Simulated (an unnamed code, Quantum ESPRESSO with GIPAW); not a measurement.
# Geometry and NMR shieldings of BaTiO3

Shieldings are sensitive to bond lengths. How much do they change when the atoms of BaTiO3 are relaxed?

Program: Quantum ESPRESSO with GIPAW 8.0dev (patched build). Level of theory: DFT, PBEsol, plane-wave PAW (pslibrary 1.0.0 recipes), relaxation. Results are calculated unless marked as measured.

### Step 1. Set-up

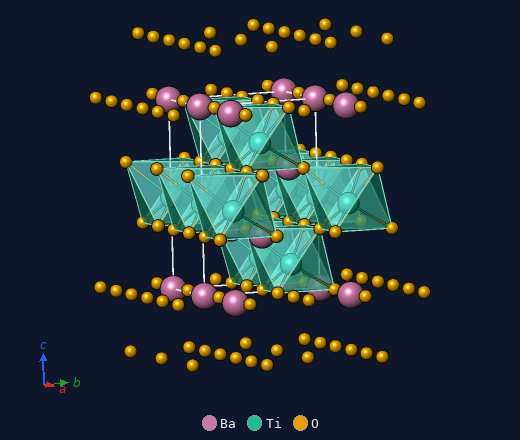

The cell as given, slightly off an axis (barium pink, titanium teal, oxygen orange). 2×1×1 cells are drawn. This picture shows the conventional cell, with its axes. Some periodic images of atoms are drawn too.

### Step 2. Relaxing the atoms

The free atoms are relaxed at fixed cell.

Input file relax.in:

```
&control
  calculation = 'relax'
  prefix = 'x'
  outdir = './tmp/'
  pseudo_dir = './'
  nstep = 50
  forc_conv_thr = 6.0d-04
  etot_conv_thr = 1.0d-05
/
&system
  ibrav = 0
  nat = 5
  ntyp = 3
  ecutwfc = 50
  ecutrho = 400
  nbnd = 20
/
&electrons
  conv_thr = 1.0d-08
  mixing_beta = 0.7
  electron_maxstep = 100
/
&ions
/
ATOMIC_SPECIES
  Ba 137.327 Ba.pbesol-spn-kjpaw_psl.1.0.0-gipaw.UPF
  Ti 47.867 Ti.pbesol-spn-kjpaw_psl.1.0.0-gipaw.UPF
  O 15.999 O.pbesol-n-kjpaw_psl.1.0.0-gipaw.UPF
CELL_PARAMETERS angstrom
  2.82736661 1.63238087 2.31839349
  -2.82736661 1.63238087 2.31839349
  0.00000000 -3.26476174 2.31839349
ATOMIC_POSITIONS crystal
  Ba 0.00000000 0.00000000 0.00000000
  Ti 0.48450000 0.48450000 0.48450000
  O 0.50860000 0.01750000 0.50860000
  O 0.01750000 0.50860000 0.50860000
  O 0.50860000 0.50860000 0.01750000
K_POINTS automatic
  6 6 6 0 0 0
```

Launch:

```console
$ mpirun -np 4 pw.x -nk 4 -in relax.in > relax.out
```

What it wrote:

```text
In Ba.pbesol-spn-kjpaw_psl.1.0.0-gipaw.UPF the largest augmentation function (projectors 4 and 5, L = 2) is 20.3 times
     as large as its charge; the limit is 4.5
     Functions over the limit replaced by smooth ones with the moment of the charge, as mend_augmentation asks: 4
     This moves results (see INPUT_PW). Waves and levels in the save fit builds from 8.0dev_s219 on
     using ibrav=0 with symmetry is DISCOURAGED, use correct ibrav instead

     bravais-lattice index     =            0
     lattice parameter (alat)  =       7.5668  a.u.
     unit-cell volume          =     433.2501 (a.u.)^3
     number of atoms/cell      =            5
     number of atomic types    =            3
     number of electrons       =        40.00
     number of Kohn-Sham states=           20
     kinetic-energy cutoff     =      50.0000  Ry
     charge density cutoff     =     400.0000  Ry
     scf convergence threshold =      1.0E-08
     mixing beta               =       0.7000
     number of iterations used =            8  plain     mixing
     energy convergence thresh.=      1.0E-05
     force convergence thresh. =      6.0E-04
     Exchange-correlation= SLA-PW-PSX-PSC
                           (   1   4  10   8   0   0   0)
     nstep                     =           50

     celldm(1)=   7.566841  celldm(2)=   0.000000  celldm(3)=   0.000000
     celldm(4)=   0.000000  celldm(5)=   0.000000  celldm(6)=   0.000000

     crystal axes: (cart. coord. in units of alat)
               a(1) = (   0.706100   0.407667   0.578990 )
               a(2) = (  -0.706100   0.407667   0.578990 )
               a(3) = (   0.000000  -0.815334   0.578990 )

     reciprocal axes: (cart. coord. in units 2 pi/alat)
               b(1) = (  0.708115  0.408830  0.575715 )
               b(2) = ( -0.708115  0.408830  0.575715 )
               b(3) = (  0.000000 -0.817660  0.575715 )

     PseudoPot. # 1 for Ba read from file:
     ./Ba.pbesol-spn-kjpaw_psl.1.0.0-gipaw.UPF

     PseudoPot. # 2 for Ti read from file:
     ./Ti.pbesol-spn-kjpaw_psl.1.0.0-gipaw.UPF

     PseudoPot. # 3 for O  read from file:
     ./O.pbesol-n-kjpaw_psl.1.0.0-gipaw.UPF

     atomic species   valence    mass     pseudopotential
     Ba               10.00   137.32700     Ba( 1.00)
     Ti               12.00    47.86700     Ti( 1.00)
     O                 6.00    15.99900     O ( 1.00)

      6 Sym. Ops. (no inversion) found

   Cartesian axes

     site n.     atom                  positions (alat units)
         1        Ba     tau(   1) = (   0.0000000   0.0000000   0.0000000  )
         2        Ti     tau(   2) = (   0.0000000  -0.0000000   0.8415626  )
         3        O      tau(   3) = (   0.3467658  -0.2002053   0.5990814  )
         4        O      tau(   4) = (  -0.3467658  -0.2002053   0.5990814  )
         5        O      tau(   5) = (   0.0000000   0.4004107   0.5990814  )

     number of k points=    32
                       cart. coord. in units 2pi/alat
        k(    1) = (   0.0000000   0.0000000   0.0000000), wk =   0.0092593
        k(    2) = (  -0.0000000  -0.1362767   0.0959525), wk =   0.0555556
        k(    3) = (  -0.0000000  -0.2725535   0.1919049), wk =   0.0555556
        k(    4) = (   0.0000000   0.4088302  -0.2878574), wk =   0.0277778
        k(    5) = (  -0.1180191  -0.0681384   0.1919049), wk =   0.0555556
        k(    6) = (  -0.1180191  -0.2044151   0.2878574), wk =   0.1111111
        k(    7) = (  -0.1180191   0.4769686  -0.1919049), wk =   0.1111111
        k(    8) = (  -0.1180191   0.3406919  -0.0959525), wk =   0.1111111
        k(    9) = (  -0.1180191   0.2044151   0.0000000), wk =   0.0555556
        k(   10) = (  -0.2360382  -0.1362767   0.3838098), wk =   0.0555556
[...]
k(   28) = (  -0.0000000   0.6813837   0.0959525), wk =   0.0555556
        k(   29) = (  -0.0000000   0.5451070   0.1919049), wk =   0.0555556
        k(   30) = (   0.5900956   0.3406919  -0.3838098), wk =   0.0555556
        k(   31) = (   0.5900956   0.2044151  -0.2878574), wk =   0.0555556
        k(   32) = (   0.0000000   0.0000000  -0.8635721), wk =   0.0092593

     Dense  grid:    58383 G-vectors     FFT dimensions: (  50,  50,  50)

     Smooth grid:    20617 G-vectors     FFT dimensions: (  36,  36,  36)

     Check: negative core charge=   -0.000005

     Initial potential from superposition of free atoms

     starting charge      39.9830, renormalised to      40.0000
     Starting wfcs are   27 randomized atomic wfcs

     Self-consistent Calculation

     iteration #  1     ecut=    50.00 Ry     beta= 0.70
     Davidson diagonalization with overlap
     ethr =  1.00E-02,  avg # of iterations =  1.0

     total energy              =    -734.21363868 Ry
     estimated scf accuracy    <       2.23688695 Ry

     iteration #  2     ecut=    50.00 Ry     beta= 0.70
     Davidson diagonalization with overlap
     ethr =  5.59E-03,  avg # of iterations = 14.2

     total energy              =    -732.25569880 Ry
     estimated scf accuracy    <      23.73998751 Ry

     iteration #  3     ecut=    50.00 Ry     beta= 0.70
     Davidson diagonalization with overlap
     ethr =  5.59E-03,  avg # of iterations = 10.1

     total energy              =    -735.43935641 Ry
[...]
one-electron contribution =     -68.86045299 Ry
     hartree contribution      =      60.32749223 Ry
     xc contribution           =     -60.84226921 Ry
     ewald contribution        =    -206.63149509 Ry
     one-center paw contrib.   =    -459.71203576 Ry

     convergence has been achieved in   5 iterations

     Forces acting on atoms (cartesian axes, Ry/au):

[...]
Total force =     0.001327     Total SCF correction =     0.000023
     Energy error            =      2.7E-06 Ry
     Gradient error          =      6.2E-04 Ry/Bohr

     number of scf cycles    =   6
     number of bfgs steps    =   5

     energy             old  =    -735.7187580775 Ry
     energy             new  =    -735.7187608249 Ry

     CASE: energy            _new < energy            _old

     new trust radius        =       0.0028946416 bohr
     new conv_thr            =            1.0E-10 Ry

ATOMIC_POSITIONS (crystal)
[...]
XML data file
     NEW-OLD atomic charge density approx. for the potential

     Check: negative core charge=   -0.000005

     Self-consistent Calculation

[...]
Threshold (ethr) on eigenvalues was too large:
     Diagonalizing with lowered threshold

[...]
c_bands:  2 eigenvalues not converged
     c_bands:  4 eigenvalues not converged
     c_bands:  1 eigenvalues not converged
     c_bands:  4 eigenvalues not converged
     c_bands:  2 eigenvalues not converged
     c_bands:  4 eigenvalues not converged
     c_bands: 25 eigenvalues not converged on the other pools
[...]
End of self-consistent calculation
     [one-electron energies left out]

!    total energy              =    -735.71876384 Ry
     total all-electron energy =    -18421.411948 Ry
[...]
The total energy is the sum of the following terms:
     one-electron contribution =     -68.87932226 Ry
     hartree contribution      =      60.33779636 Ry
     xc contribution           =     -60.84304525 Ry
     ewald contribution        =    -206.62214557 Ry
     one-center paw contrib.   =    -459.71204712 Ry

     convergence has been achieved in   9 iterations

     Forces acting on atoms (cartesian axes, Ry/au):

[...]
Total force =     0.000859     Total SCF correction =     0.000005
     Energy error            =      3.0E-06 Ry
     Gradient error          =      6.0E-04 Ry/Bohr

     number of scf cycles    =   7
     number of bfgs steps    =   6

     energy             old  =    -735.7187608249 Ry
     energy             new  =    -735.7187638368 Ry

     CASE: energy            _new < energy            _old

     new trust radius        =       0.0022708048 bohr
     new conv_thr            =            1.0E-10 Ry

ATOMIC_POSITIONS (crystal)
[...]
XML data file
     NEW-OLD atomic charge density approx. for the potential

     Check: negative core charge=   -0.000005

     Self-consistent Calculation

[...]
Threshold (ethr) on eigenvalues was too large:
     Diagonalizing with lowered threshold

[...]
total energy              =    -735.71876539 Ry
[...]
iteration # 19     ecut=    50.00 Ry     beta= 0.70
     Davidson diagonalization with overlap
     ethr =  1.36E-12,  avg # of iterations =  1.2

     total energy              =    -735.71876539 Ry
     estimated scf accuracy    <          8.7E-10 Ry

     iteration # 20     ecut=    50.00 Ry     beta= 0.70
     Davidson diagonalization with overlap
     ethr =  1.36E-12,  avg # of iterations =  1.0

     total energy              =    -735.71876539 Ry
     estimated scf accuracy    <          6.5E-10 Ry

     iteration # 21     ecut=    50.00 Ry     beta= 0.70
     Davidson diagonalization with overlap
     ethr =  1.36E-12,  avg # of iterations =  1.1

     total energy              =    -735.71876539 Ry
     estimated scf accuracy    <          4.8E-10 Ry

     iteration # 22     ecut=    50.00 Ry     beta= 0.70
     Davidson diagonalization with overlap
     ethr =  1.20E-12,  avg # of iterations =  1.2

     total energy              =    -735.71876539 Ry
     estimated scf accuracy    <          2.9E-10 Ry

     iteration # 23     ecut=    50.00 Ry     beta= 0.70
     Davidson diagonalization with overlap
     ethr =  7.16E-13,  avg # of iterations =  5.1

     End of self-consistent calculation
     [one-electron energies left out]

!    total energy              =    -735.71876539 Ry
     total all-electron energy =    -18421.411950 Ry
     estimated scf accuracy    <          2.2E-11 Ry

     The total energy is the sum of the following terms:
     one-electron contribution =     -68.90809832 Ry
     hartree contribution      =      60.35358731 Ry
     xc contribution           =     -60.84418038 Ry
     ewald contribution        =    -206.60801455 Ry
     one-center paw contrib.   =    -459.71205945 Ry

     convergence has been achieved in  23 iterations

     Forces acting on atoms (cartesian axes, Ry/au):

     atom    1 type  1   force =    -0.00000000    0.00000000    0.00011128
     atom    2 type  2   force =     0.00000000   -0.00000000   -0.00036328
     atom    3 type  3   force =     0.00007227   -0.00004172    0.00008400
     atom    4 type  3   force =    -0.00007227   -0.00004172    0.00008400
     atom    5 type  3   force =     0.00000000    0.00008345    0.00008400

     Total force =     0.000432     Total SCF correction =     0.000003
     Energy error            =      1.6E-06 Ry
     Gradient error          =      3.6E-04 Ry/Bohr

     bfgs converged in   8 scf cycles and   7 bfgs steps
     (criteria: energy <  1.0E-05 Ry, force <  6.0E-04 Ry/Bohr)

     End of BFGS Geometry Optimization

     Final energy             =    -735.7187653946 Ry

     File ./tmp/x.bfgs deleted, as requested
Begin final coordinates

ATOMIC_POSITIONS (crystal)
Ba              -0.0026168485       -0.0026168485       -0.0026168485
Ti               0.4858705719        0.4858705719        0.4858705719
O                0.5096571245        0.0166320276        0.5096571245
O                0.0166320276        0.5096571245        0.5096571245
O                0.5096571245        0.5096571245        0.0166320276
End final coordinates

     XML data file, charge density, pseudopotentials, collected wavefunctions

   JOB DONE.
```

The job ended after 3.4 min (4 MPI ranks of Arm Neoverse V1, shared host; peak memory 0.67 GiB; 13 min of CPU time).

Step by step:

| step | energy less that of the first step (eV) | largest force (eV/Å) |
| --- | --- | --- |
| 1 | 0.0000 | 0.1403 |
| 2 | -0.0012 | 0.1149 |
| 3 | -0.0020 | 0.0882 |
| 4 | -0.0026 | 0.0489 |
| 5 | -0.0027 | 0.0233 |
| 6 | -0.0028 | 0.0160 |
| 7 | -0.0028 | 0.0155 |
| 8 | -0.0028 | 0.0093 |

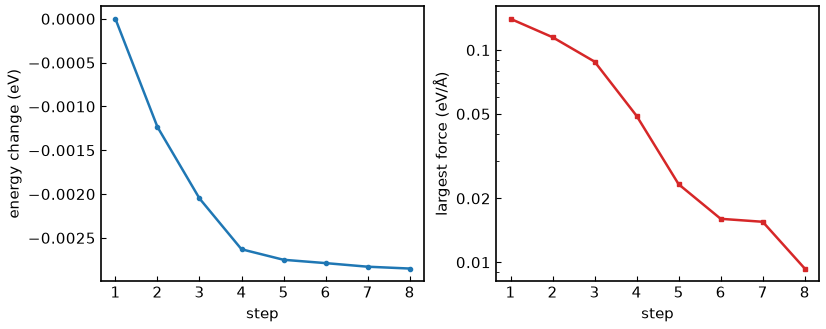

Energy and largest force along the relaxation.

The atoms that moved most (Å):

| atom | dx | dy | dz | length |
| --- | --- | --- | --- | --- |
| Ba1 | 0.000 | 0.000 | -0.018 | 0.018 |
| Ti2 | 0.000 | 0.000 | 0.010 | 0.010 |
| O3 | 0.005 | -0.003 | 0.003 | 0.007 |
| O4 | -0.005 | -0.003 | 0.003 | 0.007 |
| O5 | 0.000 | 0.006 | 0.003 | 0.007 |

The relaxed structure:

```
Ba Ti O
1.0
     2.82737    1.63238    2.31839
    -2.82737    1.63238    2.31839
     0.00000   -3.26476    2.31839
Ba Ti O
1 1 3
Direct
  0.99738 0.99738 0.99738
  0.48587 0.48587 0.48587
  0.50966 0.01663 0.50966
  0.01663 0.50966 0.50966
  0.50966 0.50966 0.01663
```

The relaxation ends 0.6 meV an atom lower, with a largest force of 0.0093 eV/Å.

### Step 3. Shieldings on the relaxed structure

The current that a uniform magnetic field induces gives the shielding at each nucleus.

pw.x and gipaw.x (a patched development version of Quantum ESPRESSO), PBEsol, 60 Ry, mesh 7×7×7.

Input file nmr.in:

```
&inputgipaw
  job = 'nmr'
  prefix = 'x'
  tmp_dir = './tmp/'
  restart_mode = 'from_scratch'
  verbosity = 'low'
  q_gipaw = 0.01
  spline_ps = .true.
  conv_threshold = 1.0d-11
  use_nmr_macroscopic_shape = .false.
  pawproj(1) = .true.
  pawproj(2) = .true.
  pawproj(3) = .true.
/
```

Launch:

```console
$ mpirun -np 4 gipaw.x -in nmr.in > nmr.out
```

What it wrote:

```text
[banner, memory and clock lines left out]
[a note of our patched build left out]

     Parallelizing q-star over 1 images

     IMPORTANT: XC functional enforced from input :
     Exchange-correlation= PBESOL
                           (   1   4  10   8   0   0   0)
     Any further DFT definition will be discarded
     Please, verify this is what you really want

     In Ba.pbesol-spn-kjpaw_psl.1.0.0-gipaw.UPF the largest augmentation function (projectors 4 and 5, L = 2) is 20.3 times
     as large as its charge; the limit is 4.5
     Functions over the limit replaced by smooth ones with the moment of the charge, as in the saved run: 4

     Check: negative core charge=   -0.000002
[...]
projs nearly linearly dependent: l=0  n1,n2= 1, 2  s=  0.99040722
[...]
WARNING: some symmetry operations do not permute x, y and z, so the susceptibility and the shape term are
     wrong: all shieldings move alike (in wurtzite BN nosym gave 13 and 6 ppm more at 3 and 6 points an axis).
     Run pw.x with nosym, and raise the mesh until the susceptibility stays

[...]
Atom  3  O   pos: (  0.348125 -0.200990  0.599803)  para_lq sigma:        -249.61
[...]
Atom  4  O   pos: ( -0.348125 -0.200990  0.599803)  para_lq sigma:        -249.61
[...]
Atom  5  O   pos: ( -0.000000  0.401980  0.599803)  para_lq sigma:        -249.61
[...]
Total NMR chemical shifts in ppm: ---------------------------------------
     (adopting the Simpson convention for anisotropy and asymmetry)-----------

     Atom  1  Ba  pos: ( -0.000000 -0.000000 -0.004545)  Total sigma:        4781.85
[...]
Ba      1    anisotropy:     42.28    eta:    0.0000
[...]
Atom  2  Ti  pos: ( -0.000000  0.000000  0.843943)  Total sigma:        -351.35
[...]
Ti      2    anisotropy:    -71.25    eta:    0.0000
[...]
Atom  3  O   pos: (  0.348125 -0.200990  0.599803)  Total sigma:        -338.78
[...]
O       3    anisotropy:    475.13    eta:    0.0635
[...]
Atom  4  O   pos: ( -0.348125 -0.200990  0.599803)  Total sigma:        -338.78
[...]
Atom  5  O   pos: ( -0.000000  0.401980  0.599803)  Total sigma:        -338.78
[...]
```

The job ended after 10 min (4 MPI ranks; peak memory 0.56 GiB).

Before and after:

| site | atom no. | mean bond before (Å) | after (Å) | σ_iso before (ppm) | after (ppm) |
| --- | --- | --- | --- | --- | --- |
| Ba | 1 | 2.832 | 2.833 | 4783.2 | 4781.9 |
| Ti | 2 | 2.007 | 2.007 | -343.9 | -351.3 |
| O | 3 | 2.557 | 2.557 | -334.8 | -338.8 |

### Step 4. What came out

* σ_iso of Ba: 4782 ppm
* σ_iso of Ti: -351 ppm
* σ_iso of O: -338.8 ppm

In words: The largest change of shielding is -7.5 ppm, on Ti. The largest move of an atom is 0.018 Å in the cell's frame. Spin-orbit coupling is missing, which matters for Ba; it can also move field gradients at such atoms, by some per cent and up to a factor of two. The scalar-relativistic files are used with non-relativistic response operators, which weighs most on the heavy atoms' own shieldings. In PBE checks against another PAW code, field gradients made this way came out (cores as stored) 4 to 9 % larger on O (three silicas and corundum) and 6 % smaller on Al (corundum alone). This build of gipaw.x prints that it is not audited and that its numbers are no references by themselves. The session's other runs are not shown; 1 of its 16 runs failed.

[Banner, clock, file and message-heading lines were taken out of the pw.x and gipaw.x logs.]

[Logs are printed without paths, hosts, clocks, repeated set-up lines and the standing remarks that a program may print on its own settings, such as how far it seeks lower states.]

[Hosts, paths, dates, database ids (printed as entryN), source tags and the programs' standing remarks are cut or masked in the printed files.]
